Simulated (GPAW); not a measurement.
# How W2C absorbs and reflects light

Aim: the dielectric function of W2C, and the optical constants that follow from it.

Program: GPAW 26.7.0. Level of theory: DFT, PBE, plane-wave PAW (GPAW data sets), scalar-relativistic, RPA, optical limit. Results are calculated unless marked as measured.

## Step 1: Set-up

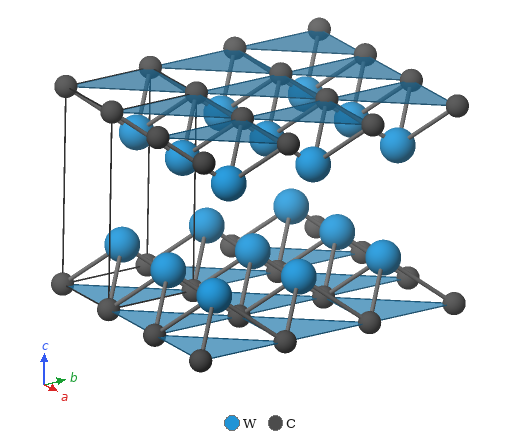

Start, viewed slightly off an axis; tungsten blue, carbon dark grey. 3×3×1 cells are drawn. Bonds to atoms that aren't drawn are left out. Some periodic images of atoms are drawn too.

Coordinates:

```xyz
3
Lattice="3.0700 0.0000 0.0000 -1.5350 2.6587 0.0000 0.0000 0.0000 4.6784" Properties=species:S:1:pos:R:3 pbc="T T T"
W     1.5350    0.8862    1.1868
W     0.0000    1.7725    3.4917
C     0.0000    0.0000    0.0000
```

## Step 2: Bands for the response

The response needs many more empty bands than the density does.

This step: DFT, PBE, plane-wave PAW (GPAW data sets), scalar-relativistic, bands at fixed density (GPAW 26.7.0).

File nscf.py:

```python
from ase.dft.bandgap import bandgap
from gpaw import GPAW, FermiDirac

calc = GPAW('gs.gpw').fixed_density(kpts={'size': (18, 18, 9), 'gamma': True}, nbands=52, convergence={'bands': 46},
                                    occupations=FermiDirac(0.05), txt='nscf.txt')
print('gap (eV)', bandgap(calc, output=None)[0])
print('direct gap (eV)', bandgap(calc, direct=True, output=None)[0])
print('top band over the Fermi level (eV)', min(calc.get_eigenvalues(kpt=k)[45] for k in range(len(calc.get_ibz_k_points()))) - calc.get_fermi_level())
calc.write('full.gpw', mode='all')
```

Launch:

```console
$ OMP_NUM_THREADS=1 python nscf.py
```

Numbers of over 12 decimals in the logs are rounded to 6 here.

The log of the run:

```text
Diagonalizing LCAO Hamiltonian
Converting LCAO to pw mode
convergence criteria:
- Maximum integral of absolute [eigenst]ate change: 4e-08 eV^2 / valence electron
maximum number of iterations: 150

SCF iterations
|iter     |      energy | eigst |  dens |
|iter:   1||             | +3.24 |       |
|iter:   2||             | +2.04 |       |
|iter:   3||             | +0.78 |       |
|iter:   4||             | -0.56 |       |
|iter:   5||             | -1.60 |       |
|iter:   6||             | -2.75 |       |
|iter:   7||             | -3.68 |       |
|iter:   8||             | -4.86 |       |
|iter:   9||             | -5.81 |       |
|iter:  10||             | -6.94 |       |
|iter:  11||             | -7.57c|       |
SCF steps: 11
  __  _  _
 | _ |_)|_||  |
 |__||  | ||/\| - 26.7.0

Versions:
  Python: 3.12.14
  ASE:    3.29.0
  Numpy:  2.5.5
  Scipy:  1.18.1
  Libxc:  7.0.0

Input parameters:
  mode=PW(ecut=500.0),
  convergence={'bands': 46},
  gpts=array([16, 16, 25]),
  kpts=MonkhorstPack(size=(18, 18, 9), gamma=True),
  maxiter=150,
  nbands=52,
  occupations=Occupations(name='fermi-dirac', width=0.05, fixmagmom=False),
  parallel={},
  xc=XC(name='PBE')

--- standard output ---
gap (eV) 0.0
direct gap (eV) 0.0
top band over the Fermi level (eV) 35.388946
```

It took 3.8 min on 1 thread of Arm Neoverse V1, shared host; peak memory 0.46 GiB.

## Step 3: Dielectric function, RPA

Transitions between filled and empty bands, summed over the zone, give the optical response, so mesh, band count and broadening shape it.

The induced potential is part of this response.

This step: DFT, PBE, plane-wave PAW (GPAW data sets), scalar-relativistic, RPA, optical limit (GPAW 26.7.0).

File df.py:

```python
from gpaw.response.df import DielectricFunction

df = DielectricFunction('full.gpw', frequencies={'type': 'nonlinear', 'domega0': 0.03, 'omega2': 8},
                        ecut=50,
                        eta=0.15,
                        nbands=46,
                        rate=0.05,
                        txt='df.txt')
for direction in ['x', 'z']:
    df.get_dielectric_function(xc='RPA', direction=direction, filename=f'df_{direction}.csv')
```

Launch:

```console
$ OMP_NUM_THREADS=1 python df.py
```

The log of the run:

```text
Using integrator: PointIntegrator
NonLinearFrequencyDescriptor(from 0.000 to 114.687 eV, 552 points)
Nonperiodic BCs:  [False False False]
Using integrator: PointIntegrator
NonLinearFrequencyDescriptor(from 0.000 to 114.687 eV, 552 points)
Nonperiodic BCs:  [False False False]
Using integrator: PointIntegrator

Calculating chi0 body with:
    Ground state adapter containing:
    Number of spins: 1
    Number of kpoints: 2916
    Number of irreducible kpoints: 293
    Number of completely occupied states: 15
    Number of partially occupied states: 20

    Linear response parametrization:
    q_c: [0.0, 0.0, 0.0]
    Number of frequency points: 552
    Planewave cutoff: 50.0
    Number of bands: 46
    Number of planewaves: 35
    Broadening (eta): 0.15

Integrating chi0 body.

Symmetries of q_c:
    Direct symmetries (Uq -> q): 12
    Indirect symmetries (TUq -> q): 0
In total 12 allowed symmetries.

293 groups of equivalent kpoints. 89.951989% reduction.

Integral kind: spectral function

Calculating chi0 optical extensions with:
    Ground state adapter containing:
    Number of spins: 1
    Number of kpoints: 2916
    Number of irreducible kpoints: 293
    Number of completely occupied states: 15
    Number of partially occupied states: 20

    Linear response parametrization:
    Number of frequency points: 552
    Planewave cutoff: 50.0
    Number of bands: 46
    Number of planewaves: 35
    Broadening (eta): 0.15
Integrating chi0 head and wings.

Symmetries of q_c:
    Direct symmetries (Uq -> q): 12
    Indirect symmetries (TUq -> q): 0
In total 12 allowed symmetries.

293 groups of equivalent kpoints. 89.951989% reduction.

Integral kind: spectral function wings

Calculating drude chi0 with:
    Number of frequency points:552
    Plasma frequency decay rate: 0.05 eV

    Ground state adapter containing:
    Number of spins: 1
    Number of kpoints: 2916
    Number of irreducible kpoints: 293
    Number of completely occupied states: 15
    Number of partially occupied states: 20

Symmetries of q_c:
    Direct symmetries (Uq -> q): 12
    Indirect symmetries (TUq -> q): 0
In total 12 allowed symmetries.

293 groups of equivalent kpoints. 89.951989% reduction.

Integral kind: intraband
Plasma frequency:
[[5.78+0.j 0.  -0.j 0.  +0.j]
 [0.  -0.j 5.78+0.j 0.  +0.j]
 [0.  +0.j 0.  +0.j 6.86+0.j]]
```

The job ended after 51 s (1 thread; peak memory 0.28 GiB).

Some rows of df_x.csv (energy; Re and Im without local fields; Re and Im with them):

```text
0.000000, 13459.238802, 0.000000, 13458.838360, 0.000000
0.460735, -99.183618, 66.229185, -99.570737, 65.969127
0.943989, -25.116720, 43.969924, -25.047768, 43.704438
1.451455, -3.667512, 25.626837, -3.602101, 25.436765
1.984998, -5.053379, 17.077221, -5.036827, 17.131740
2.546682, 0.779222, 12.007672, 0.718097, 12.001091
3.138794, 3.841795, 12.687096, 3.721267, 12.609126
3.763875, 3.790909, 14.601569, 3.784091, 14.527362
4.424758, 0.384734, 14.752614, 0.414865, 14.416464
5.124608, -2.823828, 12.422239, -2.245919, 12.724093
5.866977, -2.308568, 8.620585, -2.345873, 8.935320
6.655862, -2.102028, 6.528583, -2.322058, 6.697751
7.495775, -0.431926, 6.150879, -0.584744, 6.208083
8.391833, -0.622575, 5.909577, -0.708803, 5.943730
9.349861, -1.092923, 5.670641, -1.184555, 5.705940
10.376517, -2.346708, 4.642165, -2.477117, 4.807246
11.479449, -1.541714, 3.326787, -1.852086, 3.444558
12.667487, -1.029842, 3.308589, -1.368385, 3.182042
13.950874, -1.355879, 2.689710, -1.558714, 2.513052
```

The Im ε has structure finer than the step of the table below, so its rows give means over 1 eV, whole bins alone (the curve runs from 0.305 to 14.0 eV). Peaks (eV: height): E ∥ z 2.2: 17.3, 6.3: 12.4.

Sum at mesh points, not converged in k. Im ε against photon energy; means over each step:

| photon energy (eV) | E ∥ x | E ∥ z |
| --- | --- | --- |
| 1 | 40.9 | 32.5 |
| 2 | 18.7 | 15.7 |
| 3 | 12.5 | 12.0 |
| 4 | 14.8 | 10.3 |
| 5 | 12.6 | 9.49 |
| 6 | 8.68 | 11.3 |
| 7 | 6.18 | 8.27 |
| 8 | 6.09 | 6.07 |
| 9 | 5.92 | 6.00 |
| 10 | 5.50 | 5.19 |
| 11 | 3.80 | 3.45 |
| 12 | 3.16 | 2.87 |
| 13 | 3.12 | 3.19 |

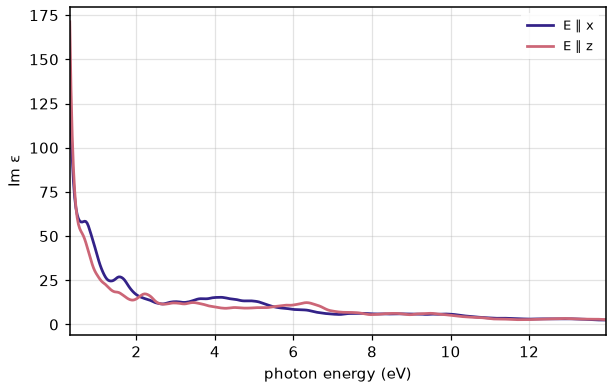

Im ε, plotted against photon energy.

Values under 1 per cm are given as 1; sum at mesh points, not converged in k. The absorption coefficient by photon energy:

| photon energy (eV) | E ∥ x (1/cm) | E ∥ z (1/cm) |
| --- | --- | --- |
| 1.01 | 6.0e5 | 6.2e5 |
| 1.99 | 6.8e5 | 5.5e5 |
| 3.02 | 6.8e5 | 7.1e5 |
| 3.98 | 1.0e6 | 8.7e5 |
| 4.98 | 1.4e6 | 9.6e5 |
| 6.02 | 1.4e6 | 1.3e6 |
| 6.99 | 1.4e6 | 1.7e6 |
| 8.03 | 1.5e6 | 1.5e6 |
| 9.02 | 1.7e6 | 1.7e6 |
| 10.03 | 2.1e6 | 2.1e6 |
| 11.03 | 2.0e6 | 2.0e6 |
| 12.02 | 1.9e6 | 1.7e6 |
| 13.00 | 2.1e6 | 2.0e6 |

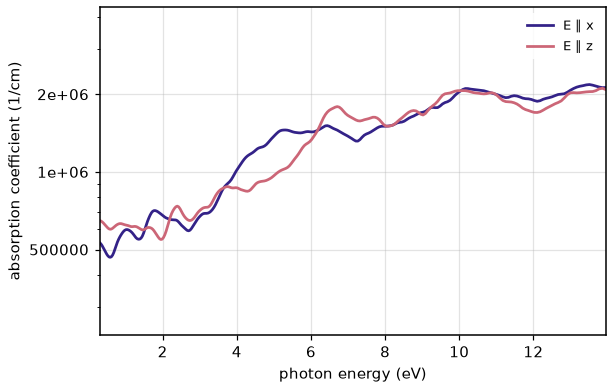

Absorption coefficient against photon energy.

Sum at mesh points, not converged in k. Table of Im ε, E ∥ x by photon energy; read off at these points:

| photon energy (eV) | without local fields | with local fields |
| --- | --- | --- |
| 1 | 39.5 | 39.3 |
| 2 | 16.8 | 16.9 |
| 3 | 12.9 | 12.9 |
| 4 | 15.4 | 15.3 |
| 5 | 13.1 | 13.2 |
| 6 | 8.24 | 8.52 |
| 7 | 5.73 | 5.85 |
| 8 | 6.00 | 6.03 |
| 9 | 5.84 | 5.92 |
| 10 | 5.62 | 5.81 |
| 11 | 3.52 | 3.69 |
| 12 | 3.04 | 3.06 |
| 13 | 3.42 | 3.21 |

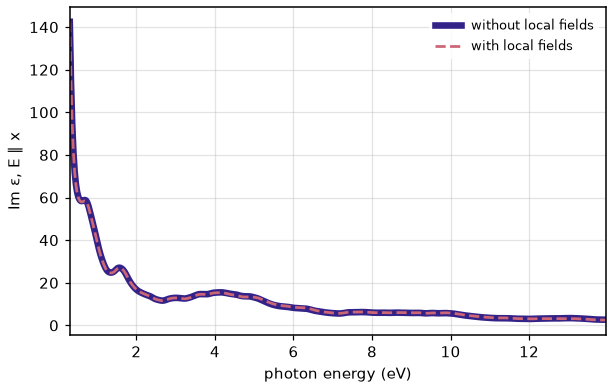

Im ε, E ∥ x, plotted against photon energy.

The reflectivity at normal incidence has structure finer than the step of the table below, so its rows give means over 0.5 eV, whole bins alone (the curve runs from 0.305 to 14.0 eV). Peaks (eV: height): E ∥ x 5.22: 50.5, 10.66: 45.3, 13.60: 42.1; E ∥ z 2.36: 53.5, 6.76: 50.7, 8.77: 39.8, 10.95: 46.2.

Sum at mesh points, not converged in k. Table of reflectivity at normal incidence by photon energy; means over each step:

| photon energy (eV) | E ∥ x (%) | E ∥ z (%) |
| --- | --- | --- |
| 1.0 | 74.0 | 80.8 |
| 1.5 | 62.0 | 65.8 |
| 2.0 | 57.1 | 51.7 |
| 2.5 | 45.6 | 49.6 |
| 3.0 | 41.8 | 43.0 |
| 3.5 | 43.0 | 43.3 |
| 4.0 | 46.1 | 40.3 |
| 4.5 | 47.9 | 37.4 |
| 5.0 | 49.1 | 37.0 |
| 5.5 | 48.9 | 38.2 |
| 6.0 | 46.1 | 41.7 |
| 6.5 | 45.7 | 48.3 |
| 7.0 | 39.8 | 47.4 |
| 7.5 | 36.4 | 42.9 |
| 8.0 | 37.0 | 39.1 |
| 8.5 | 36.6 | 38.2 |
| 9.0 | 37.7 | 38.2 |
| 9.5 | 38.6 | 41.3 |
| 10.0 | 42.4 | 45.2 |
| 10.5 | 45.2 | 45.3 |
| 11.0 | 43.6 | 45.0 |
| 11.5 | 41.1 | 40.3 |
| 12.0 | 38.2 | 33.6 |
| 12.5 | 36.7 | 31.8 |
| 13.0 | 38.0 | 34.8 |
| 13.5 | 41.3 | 36.0 |

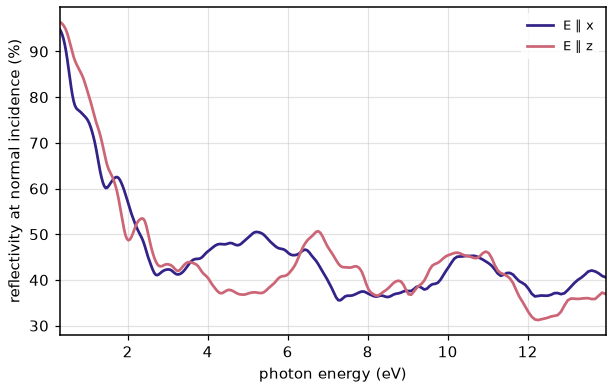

Reflectivity at normal incidence, plotted against photon energy.

The loss function −Im 1/ε at q → 0 has structure finer than the step of the table below, so its rows give means over 1 eV, whole bins alone (the curve runs from 0.305 to 14.0 eV). Peaks (eV: height): E ∥ z 12.1: 0.322.

Sum at mesh points, not converged in k. Table of loss function −Im 1/ε at q → 0 by energy loss; means over each step:

| energy loss (eV) | E ∥ x | E ∥ z |
| --- | --- | --- |
| 1 | 0.0222 | 0.0179 |
| 2 | 0.0550 | 0.0600 |
| 3 | 0.0739 | 0.0825 |
| 4 | 0.0648 | 0.0966 |
| 5 | 0.0776 | 0.0991 |
| 6 | 0.108 | 0.0867 |
| 7 | 0.154 | 0.113 |
| 8 | 0.162 | 0.157 |
| 9 | 0.165 | 0.161 |
| 10 | 0.160 | 0.159 |
| 11 | 0.202 | 0.213 |
| 12 | 0.258 | 0.303 |
| 13 | 0.260 | 0.280 |

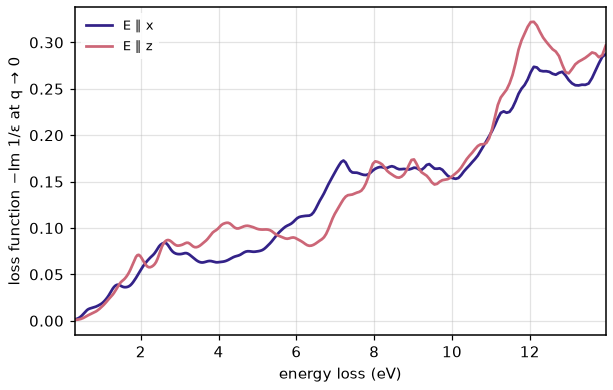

Loss function −Im 1/ε at q → 0, plotted against energy loss.

From ε follow the optical constants at some laser and lamp lines:

| wavelength (nm) | n x | k x | R (%) x | 1/α x | n z | k z | R (%) z | 1/α z |
| --- | --- | --- | --- | --- | --- | --- | --- | --- |
| 1550 | 4.06 | 6.693 | 76.9 | 18 nm | 2.56 | 7.741 | 85.9 | 16 nm |
| 1064 | 2.92 | 4.940 | 70.6 | 17 nm | 2.26 | 5.196 | 76.0 | 16 nm |
| 800 | 3.42 | 3.931 | 60.9 | 16 nm | 2.35 | 3.843 | 63.8 | 17 nm |
| 532 | 2.51 | 2.759 | 49.6 | 15 nm | 2.66 | 3.070 | 53.4 | 14 nm |
| 450 | 2.79 | 2.142 | 41.1 | 17 nm | 2.48 | 2.323 | 43.3 | 15 nm |
| 365 | 3.09 | 2.133 | 41.9 | 14 nm | 2.67 | 2.304 | 43.1 | 13 nm |
| 193 | 1.67 | 2.319 | 46.6 | 6.6 nm | 2.33 | 2.600 | 47.8 | 5.9 nm |

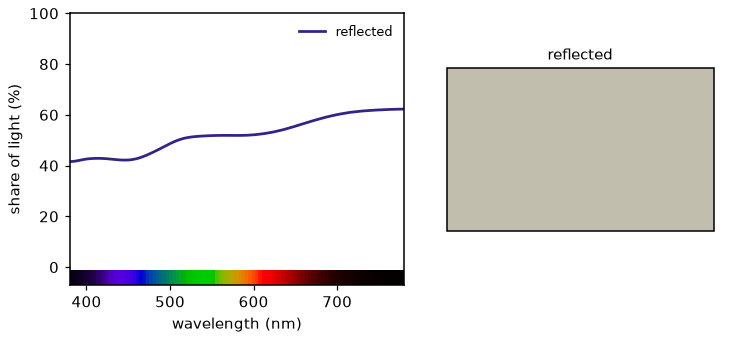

Light reflected across the visible range, with the colour that it makes of daylight (sRGB).

In reflection the computed colour is faintly yellow: x = 0.328, y = 0.350, luminous reflectivity 51 %.

## Step 4: Summary of results

At this level (PBE, RPA) W2C is a metal. The mesh is too coarse to trust the carriers' weight, the reflectivity or the colour to better than tens of per cent. In reflection the computed colour is faintly yellow: x = 0.328, y = 0.350, luminous reflectivity 51 %. The carriers' damping of 0.05 eV is typed, not computed; it shapes the response at the lowest energies. Spin-orbit coupling is left out although heavy atoms are present. In this version of GPAW the matrix elements of the optical limit are incomplete, which can lower ε − 1 by up to a tenth where first-row anions or d states rule, and shift it by more in d metals. GPAW's carrier term has the form −ωp²/(ω + i·rate)², which damps like twice the rate and fails at low energy, so the curves leave the lowest energies out. The sum runs over mesh points 0.15 Å⁻¹ apart with no interpolation, so peaks are partly noise of the mesh, and the Drude plasma energy, a sum over the Fermi surface, isn't converged.

[Machine, clock and banner lines and Python warnings are left out of the logs.]

[Logs are printed without paths, hosts, clocks, repeated set-up lines and the standing remarks that a program may print on its own settings, such as how far it seeks lower states.]

[Hosts, paths, dates, database ids (printed as entryN), source tags and the programs' standing remarks are cut or masked in the printed files.]
